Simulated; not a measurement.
# Single-point calculation of Al2O3

System: Al2O3 (R3m, 5 atoms in the cell).
Method: DFT LDA, scalar-relativistic, plane waves, PAW, no spin polarisation.

The structure derives from a Materials Project entry. It belongs to a series of runs on one base structure; here: the database's cell and atoms. Figures and captions count atoms from 1; the log counts them from 0 in places.

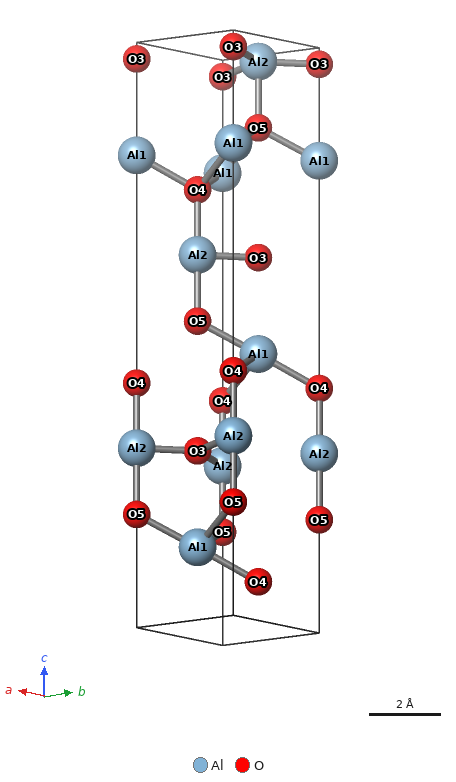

Fig. 1: The structure (ball-and-stick view of the cell 3 times as large as that of the calculation, set on its symmetry axes, seen at an oblique angle; atoms are numbered from 1 in the order of the input).

Input file:
```yaml
crystal:
  lattice:
    - [1.500843248, 0.8665122532, 5.76671378]
    - [-1.500843248, 0.8665122532, 5.76671378]
    - [0.0, -1.7330245065, 5.76671378]
  atoms:
    - { symbol: Al, position: [0.80706128, 0.80706128, 0.80706128] }
    - { symbol: Al, position: [0.30673961, 0.30673961, 0.30673961] }
    - { symbol: O, position: [0.97182741, 0.97182741, 0.97182741] }
    - { symbol: O, position: [0.41787587, 0.41787587, 0.41787587] }
    - { symbol: O, position: [0.19349481, 0.19349481, 0.19349481] }
basis:
  ecutwfc: 420
kpoints:
  mp_grid: { grid: [12, 12, 12] }
hamiltonian:
  xc: lda
scf:
  occupations: { method: gaussian, width: 0.02 }
output:
  forces: true
  stress: true
  eigenvalues: true
  populations: true
  write_density: true
  write_potential: true
  elf: true
  volumetric_format: npy
```

Machine: 1 thread of Intel Xeon @ 2.50GHz (Skylake/Cascade Lake), 32 GiB of memory available, shared host.

Launched with:
```bash
dft run input.yaml --threads 1 --pin off --max-ram 2560MiB --backend cpu --events-out ev --progress --plain --runs-dir out
```

What the program printed:
```
basis.fft_grid_basis auto: the FFT boxes are laid along the combinations [[1, -1, 0], [0, 1, 0], [0, -1, 1]] of the cell's own vectors, 3.002, 6.021 and 3.002 Å long. The dense box has 24×45×24 points. Along the cell's own vectors, as sized, it would have 45×45×45, 3.52 times as many. Of the 6 symmetry operations that the crystal satisfies within crystal.symmetry.tolerance (time reversal apart; of a slab, those that keep its plane) the dense box along the cell's own vectors carries 6, and the one as laid loses 4 of those. basis.fft_grid_basis: typed keeps the cell's own vectors: state it where this run's energies or levels are differenced outside the engine with another run's, or held beside a run that keeps those vectors. Those combinations have planes normal to reciprocal vector 3, as the cell's own vectors have. Each planar average written beside output.write_density, output.write_potential has a row for each plane of the box: 24. The volumetric files lie along those combinations, not along the cell's own vectors: a cube or XSF file states them, and fields.json those of NumPy files.
Engine: dft, x86_64-unknown-linux-gnu
Pseudopotentials: kind: paw
Pseudopotential: Al, paw, valence charge 3, recommended cutoff 420 eV (normal), Al.paw
Pseudopotential: O, paw, valence charge 6, recommended cutoff 420 eV (normal), O.paw
Functional definition: SPW92
  exchange = slater_x
  correlation = pw_c
Crystal: 5 atoms, lattice volume = 44.998 Å³
Basis set: ecut = 420 eV, 841 PW (Γ), FFT grids on a1−a2, a2, −a2+a3
Bands: 17, of which v1, the nominal top of the filled ones, is band 12 counted from 1 (11 counted from 0)
Symmetry: 6 space group operations
Space group: R3m (ITA 160), of the structure as read, at distance tolerance 3.6e-5 Å
k-points: 189 of 1728 (time reversal used)
Non-local potential: Al, projectors of the file, l = 0: 2, l = 1: 2, l = 2: 1
Non-local potential: O, projectors of the file, l = 0: 2, l = 1: 2, l = 2: 1
PAW form: soft (Blöchl's): semilocal exchange-correlation on the pseudo side does not see the compensation charge
PAW frozen core: Al, regenerated for the run's functional, and the local potential with it (the file was generated under x = pbe(κ = 0.804, μ = 0.2195149727645171), c = pbe(β = 0.06672455060314922))
PAW frozen core: O, regenerated for the run's functional, and the local potential with it (the file was generated under x = pbe(κ = 0.804, μ = 0.2195149727645171), c = pbe(β = 0.06672455060314922))
PAW one-centre angular grid: Al, 110 points (default); XC on 64 Gauss nodes
PAW one-centre angular grid: O, 110 points (default); XC on 64 Gauss nodes
Initial density: superposition of atomic densities (neutral atoms: chi_scale 0, normalization atom), corrected by the library's trained network
Initial wavefunctions: pseudopotential atomic-orbital guess
Functional: x = slater, c = lda
SCF iter   1: F=—  HF=-2699.368929 eV  |F-HF|=—  |Δ(HF+E_count)|=         —  Δρ=1.53e-2  dr2=9.43e-2  ethr=1.77e-3  ⟨swp⟩=6.2  Hψ=19338  notcnv=0
preconditioner: auto → none  [insulator: Δε(μ)=4.059 eV  Ē_g=16.399 eV  σ=0.020 eV  W_gap=1.00  n_scr=10 (ndim 8)  ℏωp=27.1 eV  f_vac=0.000  D(μ)=0.00/eV (n_scr^D=0)  ε∞_Penn≈3.7]
SCF iter   2: F=—  HF=-2699.341308 eV  |F-HF|=—  |Δ(HF+E_count)|=   2.76e-2  Δρ=2.94e-3  dr2=2.77e-3  ethr=3.93e-4  ⟨swp⟩=2.9  Hψ=7230  notcnv=0  defer=184
SCF iter   3: F=—  HF=-2699.340366 eV  |F-HF|=—  |Δ(HF+E_count)|=   9.42e-4  Δρ=1.10e-3  dr2=2.78e-4  ethr=1.16e-5  ⟨swp⟩=3.0  Hψ=5323  notcnv=0  defer=189
SCF iter   4: F=—  HF=-2699.340256 eV  |F-HF|=—  |Δ(HF+E_count)|=   1.10e-4  Δρ=7.30e-5  dr2=2.39e-6  ethr=1.16e-6  ⟨swp⟩=2.0  Hψ=4734  notcnv=0  defer=189
SCF iter   5: F=—  HF=-2699.340255 eV  |F-HF|=—  |Δ(HF+E_count)|=   7.10e-7  Δρ=1.71e-5  dr2=5.78e-8  ethr=9.97e-9  ⟨swp⟩=2.0  Hψ=4606  notcnv=0  defer=189
SCF iter   6: F=-2699.340255 eV  HF=-2699.340255 eV  |F-HF|=4.90e-9  |Δ(HF+E_count)|=   8.50e-9  Δρ=5.20e-6  dr2=6.86e-9  ethr=2.41e-10  ⟨swp⟩=9.1  Hψ=22655  notcnv=0
SCF 1 converged in 6 iterations: F = -2699.340255 eV  dr2 = 6.86e-9
  greatest PAW one-centre occupation: 0.860 electrons in one spin orbital (limit 2), on the O atom at site 2 (counted from 0), in its partial waves of l = 0
SCF converged after 6 iterations
Free energy (F): -2699.340255 eV
Harris-Foulkes:  -2699.340255 eV  (|F-HF|=4.90e-9)
Internal energy: -2699.340255 eV  (E = F + TS)
E sigma→0 (E₀):  -2699.340255 eV
Fermi energy:    9.613166 eV
--- Per-component energies (eV) ---
  E_band       = 12.776737
  E_kinetic    = 586.121243
  E_local      = -1033.332651  (includes V_loc(G=0)·N_el)
  E_nonlocal   = 169.751091
  E_hartree    = 377.904058
  E_xc         = -301.072818
  E_vxc        = -344.732183  (∫ρ·V_xc dr)
  E_paw        = -1330.169885  (= ΣΔE_a)
  E_vpaw       = -120.846310  (= ΣTr[D̂ρ^β])
  E_aug_tail   = 0.007745  (compensation charges beyond the density's cutoff)
  E_ewald      = -1168.951235
  E_core_change = 0.402198  (= ΣΔE_core)
  E_smearing   = -0.000000  (= −TS)
  E_closure    = 0.000000  (closes the sum)
  Σ components = -2699.340255   (vs F -2699.340255, Δ=0.00e0)
--- Forces (eV/Å), atoms counted from 1 ---
  atom   1  Al    -0.00000000     0.00000000    -0.01855903
  atom   2  Al     0.00000000    -0.00000000     0.00718255
  atom   3  O      0.00000000    -0.00000000     0.00049459
  atom   4  O     -0.00000000    -0.00000000     0.01406629
  atom   5  O      0.00000000     0.00000000    -0.00319393
  max |Σ_I F_I| component: 9.54e-6 eV/Å
--- Stress (GPa, compression-positive) ---
       -3.667218       0.000000       0.000000
        0.000000      -3.667218       0.000000
        0.000000       0.000000      -4.398187
  P = ⅓ Tr σ = -3.9109 GPa (-39.109 kbar)
--- Band table (eV; the first three rows and the last of 189) ---
  k-point 0: bands = ["-12.1037", "-10.3032", "-9.1354", "2.4451", "3.0010", "3.5926", "3.5926", "5.5759", "5.5759", "6.4764", "6.4764", "7.5048", "11.7215", "15.0308", "15.1966", "19.7428", "19.7428"]
  k-point 1: bands = ["-12.0292", "-10.2620", "-9.1036", "2.2467", "2.9510", "3.5470", "3.6011", "5.4462", "5.4879", "6.1926", "6.4833", "7.4054", "12.1259", "15.2355", "15.3939", "19.4605", "19.9580"]
  k-point 2: bands = ["-11.8156", "-10.1445", "-9.0231", "1.7717", "2.7314", "3.4271", "3.5732", "5.0084", "5.2715", "5.7932", "6.4827", "7.1541", "13.0096", "15.5063", "16.0274", "18.9162", "19.5853"]
  k-point 188: bands = ["-11.8345", "-10.9763", "-8.6541", "1.3709", "3.5777", "3.5777", "5.3289", "5.6502", "5.6502", "5.7008", "6.4149", "6.4149", "13.1670", "13.8808", "14.9837", "19.6762", "19.6762"]
--- Löwdin populations: 5 sites ---
  site symbol       q [e]
     0     Al      1.7824
     1     Al      1.7043
     2      O      6.8197
     3      O      6.7464
     4      O      6.7587
  spilling = 0.007857 (of n_electrons = 24.000000)
```

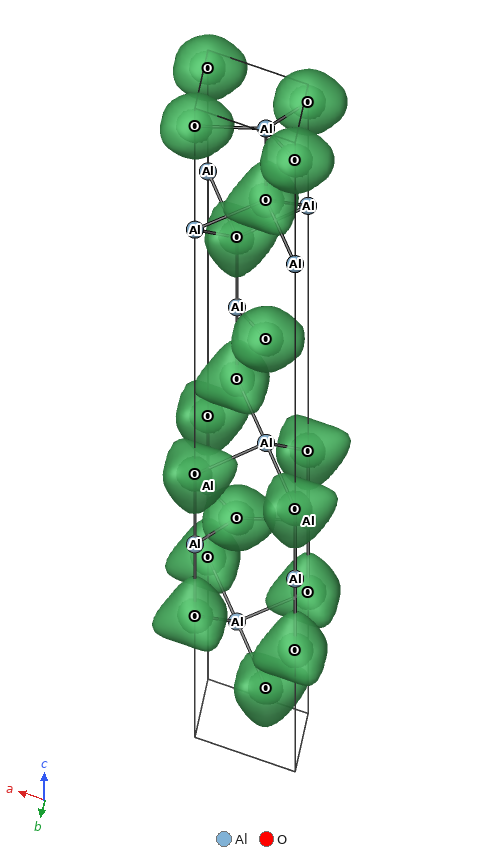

Fig. 2: Isosurface of the electron localisation function at 0.75 (green), seen at an oblique angle. Core shells and regions of very low density are left out. Sticks mark near contacts. The outline is the cell set on symmetry axes. Values along the shortest contacts: Al–O (1.73 Å): the ELF is about 0.85 at the midpoint. Al–O (1.92 Å): the ELF is about 0.80 at the midpoint. The fields are those of the smooth PAW valence density.

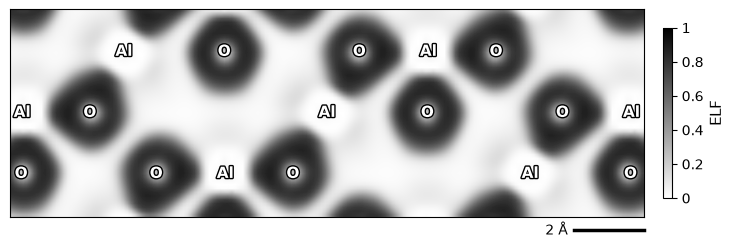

Fig. 3: Electron localisation function on the (110) plane of the conventional cell. Al–O (1.73 Å): the ELF is about 0.85 at the midpoint. Al–O (1.92 Å): the ELF is about 0.80 at the midpoint. Al–O (1.98 Å): the ELF is about 0.80 at the midpoint.

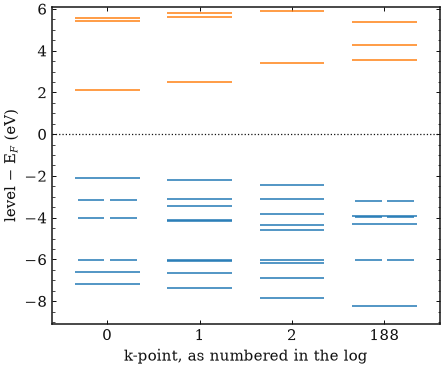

Fig. 4: Kohn–Sham levels near the Fermi level (dotted) at the few k-points that the log prints; levels within 0.02 eV of each other stand side by side. Among these points the highest filled and lowest empty levels are 4.22 eV apart, which is the gap on the mesh.

Key numbers:

```tsv
quantity	value
outcome	converged
space group (tolerance 0.01 Å)	R3m (160)
electrons treated	24
free energy	−2699.3403 eV
Fermi energy	9.613 eV
gap on the k-point mesh	4.22 eV
pressure	−3.91 GPa
largest force (length of the vector)	0.019 eV/Å
wall time	27 s
peak memory	0.45 GiB
```
